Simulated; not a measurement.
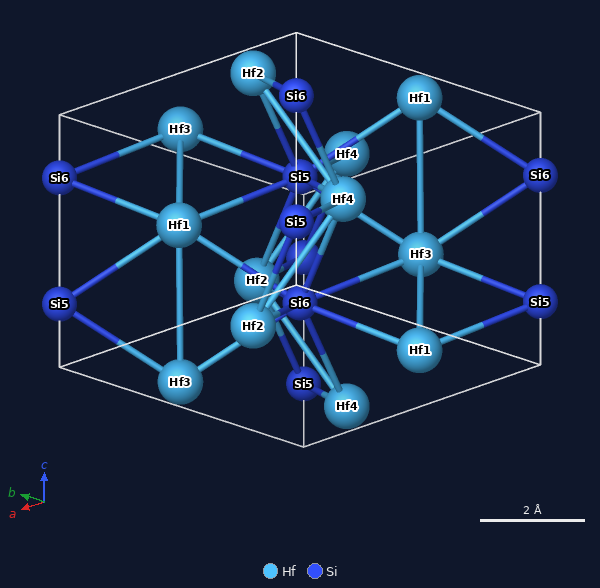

The structure as given in the input (ball-and-stick view of the cell 2 times as large as that of the calculation, set on its symmetry axes, seen at an oblique angle; atoms are numbered from 1 in the order of the input). An atom can appear more than once, as a periodic image.

Single-point calculation, with input and output: Hf2Si

Hf2Si (6 atoms in the cell), computed with DFT PBE, scalar-relativistic, plane waves, PAW, no spin polarisation.

The structure derives from a Materials Project entry. Figures and captions count atoms from 1; the log counts them from 0 in places.

### Output
```
Engine: dft, x86_64-unknown-linux-gnu
Pseudopotentials: kind: paw
Pseudopotential: Hf, paw, valence charge 26, recommended cutoff 420 eV (normal), Hf.paw
Pseudopotential: Si, paw, valence charge 4, recommended cutoff 420 eV (normal), Si.paw
Functional definition: PBE
  parameter kappa = 0.804
  parameter beta = 0.06672455060314922
  exchange = pbe_x(kappa = kappa, mu = beta*pi^2/3)
  correlation = pbe_c(beta = beta)
Crystal: 6 atoms, lattice volume = 110.833 Å³
Basis set: ecut = 420 eV, 2153 PW (Γ), exchange–correlation on 72×72×72 points (8 copies of the dense FFT grid, shifted against one another)
Bands: 68, of which v1, the nominal top of the filled ones, is band 56 counted from 1 (55 counted from 0)
Symmetry: 16 space group operations
Space group: I4/mcm (ITA 140), of the structure as read, at distance tolerance 4.8e-5 Å
k-points: 13 of 64
Non-local potential: Hf, projectors of the file, l = 0: 3, l = 1: 2, l = 2: 2, l = 3: 3
Non-local potential: Si, projectors of the file, l = 0: 2, l = 1: 2, l = 2: 2
PAW form: soft (Blöchl's): semilocal exchange-correlation on the pseudo side does not see the compensation charge
PAW one-centre angular grid: Hf, 590 points (default); XC on 64 Gauss nodes
PAW one-centre angular grid: Si, 110 points (default); XC on 64 Gauss nodes
Initial density: superposition of atomic densities (neutral atoms: chi_scale 0, normalization atom), corrected by the library's trained network
Initial wavefunctions: pseudopotential atomic-orbital guess
Functional: x = pbe(κ = 0.804, μ = 0.2195149727645171), c = pbe(β = 0.06672455060314922)
SCF iter   1: F=—  HF=-64161.531215 eV  |F-HF|=—  |Δ(HF+E_count)|=         —  Δρ=4.91e-3  dr2=6.27e-2  ethr=1.77e-3  ⟨swp⟩=5.4  Hψ=2954  notcnv=0  defer=7
preconditioner: auto → Kerker (q_TF=auto, 2.733 Å⁻¹)  [metal: Δε(μ)=0.038 eV  Ē_g=16.971 eV  σ=0.100 eV  W_gap=0.21  n_scr=38 (ndim 8)  ℏωp=36.0 eV  f_vac=0.000  D(μ)=2.69/eV (n_scr^D=16)]
SCF iter   2: F=—  HF=-64161.522729 eV  |F-HF|=—  |Δ(HF+E_count)|=   8.49e-3  Δρ=3.05e-3  dr2=2.78e-2  ethr=5.60e-5  ⟨swp⟩=1.6  Hψ=1043  notcnv=0  defer=9
SCF iter   3: F=—  HF=-64161.516219 eV  |F-HF|=—  |Δ(HF+E_count)|=   6.51e-3  Δρ=5.22e-4  dr2=2.60e-4  ethr=2.48e-5  ⟨swp⟩=2.0  Hψ=971  notcnv=0  defer=9
SCF iter   4: F=—  HF=-64161.516097 eV  |F-HF|=—  |Δ(HF+E_count)|=   1.23e-4  Δρ=3.61e-4  dr2=1.36e-4  ethr=2.32e-7  ⟨swp⟩=2.1  Hψ=1550  notcnv=0  defer=9
SCF iter   5: F=—  HF=-64161.515973 eV  |F-HF|=—  |Δ(HF+E_count)|=   1.24e-4  Δρ=1.21e-4  dr2=2.18e-5  ethr=1.21e-7  ⟨swp⟩=2.0  Hψ=1506  notcnv=0  defer=9
SCF iter   6: F=—  HF=-64161.515963 eV  |F-HF|=—  |Δ(HF+E_count)|=   1.02e-5  Δρ=2.93e-5  dr2=1.85e-6  ethr=1.95e-8  ⟨swp⟩=3.0  Hψ=1555  notcnv=0  defer=9
SCF iter   7: F=—  HF=-64161.515962 eV  |F-HF|=—  |Δ(HF+E_count)|=   3.83e-7  Δρ=7.28e-6  dr2=5.53e-8  ethr=8.93e-11  ⟨swp⟩=9.2  Hψ=4734  notcnv=0
SCF iter   8: F=-64161.515962 eV  HF=-64161.515962 eV  |F-HF|=3.42e-10  |Δ(HF+E_count)|=   6.69e-8  Δρ=1.73e-6  dr2=2.80e-9  ethr=4.94e-11  ⟨swp⟩=4.8  Hψ=3380  notcnv=0
SCF 1 converged in 8 iterations: F = -64161.515962 eV  dr2 = 2.80e-9
  greatest PAW one-centre occupation: 0.998 electrons in one spin orbital (limit 2), on the Hf atom at site 3 (counted from 0), in its partial waves of l = 0
SCF converged after 8 iterations
Free energy (F): -64161.515962 eV
Harris-Foulkes:  -64161.515962 eV  (|F-HF|=3.42e-10)
Internal energy: -64161.502338 eV  (E = F + TS)
E sigma→0 (E₀):  -64161.509150 eV
Entropy (-TS):   -0.013624 eV (-2.271 meV/atom)
Fermi energy:    18.301234 eV
--- Per-component energies (eV) ---
  E_band       = 136.196006
  E_kinetic    = 1780.936207
  E_local      = -22112.790192  (includes V_loc(G=0)·N_el)
  E_nonlocal   = -4925.890994
  E_hartree    = 10435.363651
  E_xc         = -1314.548357
  E_vxc        = -1163.766868  (∫ρ·V_xc dr)
  E_paw        = -28735.635785  (= ΣΔE_a)
  E_vpaw       = 5686.983791  (= ΣTr[D̂ρ^β])
  E_aug_tail   = 0.000006  (compensation charges beyond the density's cutoff)
  E_ewald      = -19288.936874
  E_smearing   = -0.013624  (= −TS)
  E_closure    = -0.000000  (closes the sum)
  Σ components = -64161.515962   (vs F -64161.515962, Δ=0.00e0)
--- Forces (eV/Å), atoms counted from 1 ---
  atom   1  Hf     0.08113579    -0.08113579     0.00000000
  atom   2  Hf    -0.08113579    -0.08113579     0.00000000
  atom   3  Hf    -0.08113579     0.08113579     0.00000000
  atom   4  Hf     0.08113579     0.08113579     0.00000000
  atom   5  Si     0.00000000     0.00000000     0.00000000
  atom   6  Si     0.00000000     0.00000000     0.00000000
  max |Σ_I F_I| component: 3.47e-17 eV/Å
--- Stress (GPa, compression-positive) ---
        1.695094       0.000000       0.000000
        0.000000       1.695094       0.000000
       -0.000000       0.000000       3.001490
  P = ⅓ Tr σ = 2.1306 GPa (21.306 kbar)
--- Band table (eV; the first three rows and the last of 13) ---
  k-point 0: bands = ["-43.0262", "-42.9918", "-42.9522", "-42.9522", "-11.9553", "-11.9479", "-11.8147", "-11.8147", "-11.7871", "-11.7871", "-11.6854", "-11.6616", "-11.6556", "-11.3500", "-11.3408", "-11.3408", "6.9698", "7.0101", "7.0109", "7.0126", "7.0151", "7.0212", "7.0212", "7.0258", "7.0289", "7.0289", "7.0317", "7.0317", "7.0357", "7.0369", "7.0399", "7.0455", "7.0472", "7.0472", "7.0480", "7.0521", "7.0525", "7.0529", "7.0529", "7.0606", "7.0783", "7.0783", "7.0823", "7.0823", "7.7772", "12.3436", "14.4070", "14.7326", "15.1422", "15.1422", "16.9758", "16.9758", "17.0775", "17.0775", "17.3381", "17.4618", "20.3856", "20.4438", "20.4497", "20.9040", "20.9040", "20.9996", "20.9996", "21.8406", "22.6591", "23.5702", "24.0574", "24.2305"]
  k-point 1: bands = ["-43.0201", "-42.9898", "-42.9604", "-42.9522", "-11.9678", "-11.9169", "-11.8623", "-11.8083", "-11.7880", "-11.7680", "-11.6970", "-11.6541", "-11.5571", "-11.4148", "-11.3715", "-11.3423", "6.9880", "7.0072", "7.0105", "7.0145", "7.0165", "7.0178", "7.0184", "7.0257", "7.0293", "7.0324", "7.0331", "7.0359", "7.0363", "7.0370", "7.0382", "7.0438", "7.0449", "7.0503", "7.0504", "7.0505", "7.0528", "7.0544", "7.0562", "7.0603", "7.0713", "7.0758", "7.0783", "7.0831", "8.1456", "12.5702", "13.2951", "13.9444", "15.6374", "15.8258", "16.6194", "17.0610", "17.0746", "17.0917", "17.1915", "17.5136", "19.8027", "20.1080", "20.2810", "20.2957", "20.6817", "21.5553", "22.7238", "22.7755", "23.2237", "23.3138", "23.7259", "24.1431"]
  k-point 2: bands = ["-43.0136", "-42.9784", "-42.9784", "-42.9522", "-11.9752", "-11.9072", "-11.8090", "-11.8031", "-11.7889", "-11.7765", "-11.7504", "-11.6298", "-11.4887", "-11.4480", "-11.4339", "-11.3443", "7.0040", "7.0042", "7.0076", "7.0102", "7.0141", "7.0153", "7.0271", "7.0313", "7.0319", "7.0335", "7.0340", "7.0350", "7.0366", "7.0384", "7.0391", "7.0397", "7.0453", "7.0478", "7.0514", "7.0541", "7.0554", "7.0562", "7.0584", "7.0594", "7.0634", "7.0642", "7.0782", "7.0838", "8.6337", "12.3264", "12.8446", "13.6747", "15.9349", "15.9988", "16.1940", "16.2270", "16.9147", "17.2800", "17.6813", "17.9078", "19.6796", "19.7148", "20.0304", "20.5177", "21.3020", "21.8158", "22.5721", "23.1738", "23.2749", "23.2876", "23.3406", "23.9684"]
  k-point 12: bands = ["-42.9895", "-42.9784", "-42.9784", "-42.9764", "-12.0215", "-11.9591", "-11.8924", "-11.7347", "-11.7347", "-11.7070", "-11.6576", "-11.5938", "-11.4827", "-11.4827", "-11.4483", "-11.4483", "7.0009", "7.0090", "7.0154", "7.0154", "7.0172", "7.0172", "7.0202", "7.0227", "7.0333", "7.0355", "7.0383", "7.0383", "7.0417", "7.0417", "7.0468", "7.0469", "7.0501", "7.0504", "7.0504", "7.0517", "7.0517", "7.0539", "7.0541", "7.0592", "7.0592", "7.0617", "7.0677", "7.0727", "9.2725", "12.7505", "13.3404", "13.3404", "13.4409", "15.9391", "16.3606", "16.3606", "17.4743", "17.8884", "18.3737", "18.6886", "18.7479", "18.7479", "19.7133", "19.7992", "20.1002", "20.1002", "22.9370", "22.9625", "23.4044", "23.4044", "23.4577", "23.4577"]
```

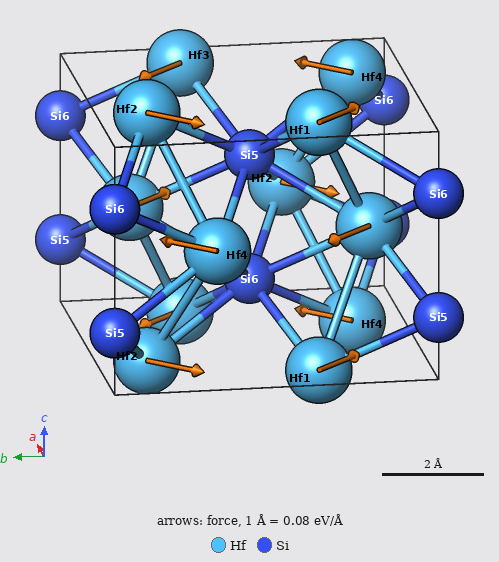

Forces on the atoms as orange arrows (ball-and-stick view of the cell 2 times as large as that of the calculation, set on its symmetry axes, seen at an oblique angle; atoms are numbered from 1 in the order of the input). The largest act on all 4 Hf atoms (0.11 eV/Å). The geometry is not a stationary point of this energy.

This output came from the following input.

### The input
```yaml
crystal:
  lattice:
    - [-3.2753520576, 3.2753520576, 2.5828232618]
    - [3.2753520576, -3.2753520576, 2.5828232618]
    - [3.2753520576, 3.2753520576, -2.5828232618]
  atoms:
    - { symbol: Hf, position: [0.34351362, 0.15648638, 0.5] }
    - { symbol: Hf, position: [0.84351362, 0.34351362, 0.18702724] }
    - { symbol: Hf, position: [0.65648638, 0.84351362, 0.5] }
    - { symbol: Hf, position: [0.15648638, 0.65648638, 0.81297276] }
    - { symbol: Si, position: [0.25, 0.25, 0.0] }
    - { symbol: Si, position: [0.75, 0.75, 0.0] }
basis:
  ecutwfc: 420
kpoints:
  mp_grid: { grid: [4, 4, 4] }
hamiltonian:
  xc: pbe
scf:
  occupations: { method: gaussian, width: 0.1 }
output:
  forces: true
  stress: true
  eigenvalues: true
```

Launched with:
```bash
dft run input.yaml --threads 8 --pin off --max-ram 15360MiB --backend cpu --events-out ev --progress --plain --runs-dir out
```

### Results in brief

```csv
quantity,value
outcome,converged
space group (tolerance 0.01 Å),I4/mcm (140)
electrons treated,112
free energy,−64161.5160 eV
Fermi energy,18.301 eV
gap on the k-point mesh,none (metallic)
pressure,2.13 GPa
largest force (length of the vector),0.115 eV/Å
hardware,"8 threads of Intel Xeon @ 2.50GHz (Skylake/Cascade Lake), 189 GiB of memory available, shared host"
wall time,3.1 s (CPU time 16 s)
peak memory,0.68 GiB
```

### Notes

Spin–orbit coupling is left out, which matters for Hf.
